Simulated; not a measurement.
# AlN: band gap under strain

AlN in the cubic space group Fm3̄m; a = 4.037 Å. The crystal was stretched or squeezed along [110] and left free in the directions perpendicular to that; bands by the unnamed code with r²SCAN. The gap is that between the band edges, searched over the whole zone.

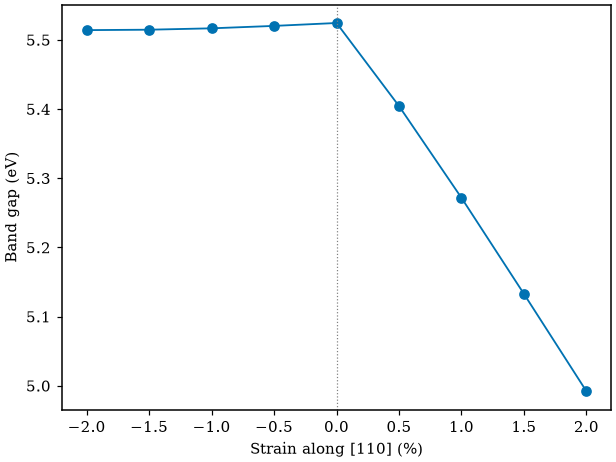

The gap is 5.52 eV without strain. At 0.5 % of compression it narrows by 4 meV, at 0.5 % of stretching it narrows by 120 meV. The two slopes differ since strain splits band edges that are degenerate in the cubic crystal. The gap itself is probably too small, as r²SCAN gaps mostly are. AlN normally takes another structure (P6₃mc).

Unless a measurement is named, the values are calculated.

Measured cost of this study's runs, whether or not they are used above (unnamed code, r2SCAN, AlN, 2 atoms, k-mesh 8×8×8, cutoff 600 eV), all on 4 threads of Arm Neoverse V2, shared host:

| run | dense mesh | runs | wall time |
| --- | --- | --- | --- |
| SCF | – | 20 | 0.42 to 0.75 s each |
| cell relaxation | – | 2 | 0.73 to 1.6 s each |
| SCF, dense-mesh levels and bands, from a saved state | 16×16×16 | 1 | 0.78 s |
| SCF and states at listed k-points, from a saved state | – | 9 | 0.61 to 1 s each |
| SCF, dense-mesh levels and bands, from a saved state | 8×8×8 | 8 | 0.95 to 0.98 s each |

Each time is that of one step. Some steps read the files of earlier runs, which need not all be listed here.
